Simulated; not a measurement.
# AlC (quartet): trial inputs and their diagnosis at distance Al1–C2 = 6.777 Å

2 inputs are run for AlC (quartet) as typed; the log has to tell whether the result can be used and what must change.

Computed with an electronic-structure code, Gaussian basis. Level: the settings change from run to run.

23 further runs of the same task are left out: 16 that didn't finish, 7 set aside as unsound or not needed.

**1. The system**

The geometry derives from a PBE0/def2-TZVP stationary point (not a proven minimum). One bond is set to the value named and the two fragments are kept rigid.

2 atoms, charge 0, spin multiplicity 4.

Atoms are counted from 1 here; the program's logs count them from 0.

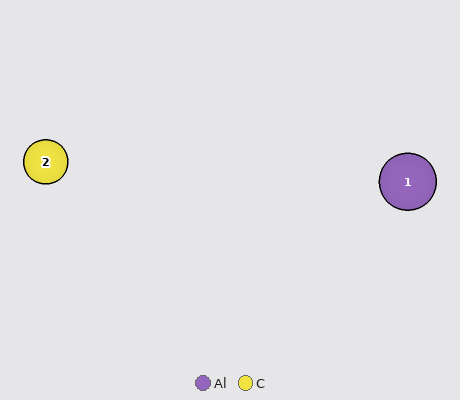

The structure; aluminium purple, carbon yellow; atoms are numbered from 1 in the order of the file.

**2. Try 1**

in.yaml

```yaml
crystal:
  periodic: [false, false, false]
  atoms:
    - {symbol: Al, position_ang: [0.000000, 0.000000, 0.000000]}
    - {symbol: C, position_ang: [0.000000, 0.000000, 6.777000]}
basis:
  gaussian: {orbitals: cc-pVDZ}
magnetization: {spin_polarized: false, initial_magnetization: 3}
hamiltonian: {xc: {name: B3LYP}}
correlation: {method: sc_nevpt2, electrons: valence}
```

Launch:

```console
$ dft run in.yaml --threads 1 --pin off --events-out ev --progress --plain --max-ram 2393MiB
```

What it wrote:

```text
Error: this correlation method needs an active space: name one as the reference
```

Wall time 0.03 s (1 thread of Arm Neoverse N1, shared host).

Diagnosis: The run was refused. This method needs an active space and has none. Cure: add an active_space block.

**3. Try 2**

in.yaml

```yaml
crystal:
  periodic: [false, false, false]
  atoms:
    - {symbol: Al, position_ang: [0.000000, 0.000000, 0.000000]}
    - {symbol: C, position_ang: [0.000000, 0.000000, 6.777000]}
basis:
  gaussian: {orbitals: aug-cc-pVTZ}
magnetization: {spin_polarized: false, initial_magnetization: 3}
correlation: {method: ccsdtq, electrons: all}
accuracy: high
scf: {lower_state_search: off}
```

Same command.

What it wrote:

```text
Functional definition: HF
  name "HF"
  cite "Fock, Z. Phys. 61, 126 (1930) doi:10.1007/BF01340294"
  parent pbe
  exchange = exact_x
  correlation = 0
these checks for a lower state are left out or cut short: stability, starts, cluster_reference, orbital_swaps, neighbouring_geometries, increment
1137 factors; integrals over basis functions are off by at most 3.6e-9 eV
mean field evaluation 1: about -7603.8792 eV, gradient 1.1e1 eV
mean field evaluation 2: about -7603.8792 eV, gradient 1.1e1 eV
mean field evaluation 4: about -7603.5119 eV, gradient 1.3e1 eV
mean field evaluation 8: about -7606.2645 eV, gradient 9.3e0 eV
mean field evaluation 16: about -7607.2777 eV, gradient 2.0e-5 eV
mean field -7607.27767681 eV, -279.5622982248 hartree, gradient 6.5e-8 eV, S^2 3.750000; 0 other end points of the search recorded, 0 dependent functions left out
reference -7607.27767681 eV, -279.5622982248 hartree; 11, 8 occupied and 85, 88 virtual orbitals, 1137 factors
Error: with its amplitudes the run needs 887.50 GiB of memory by its plan, which may be too low or too high, and 2.33 GiB are given
refused for memory
```

Wall time 4.2 s (1 thread of Arm Neoverse N1, shared host).

Diagnosis: The run was refused for memory. The method is too large for the memory allowed. Cure: freeze cores, shrink the basis or take a lower level.

**4. Summary**

```
try                       level          ended                                           cause    time
  1         'sc_nevpt2'/cc-pVDZ        refused  this method needs an active space and has none  0.03 s
  2  CCSDTQ on ROHF/aug-cc-pVTZ  out of memory  the method is too large for the memory allowed   4.2 s
```

1 refused, 1 out of memory.
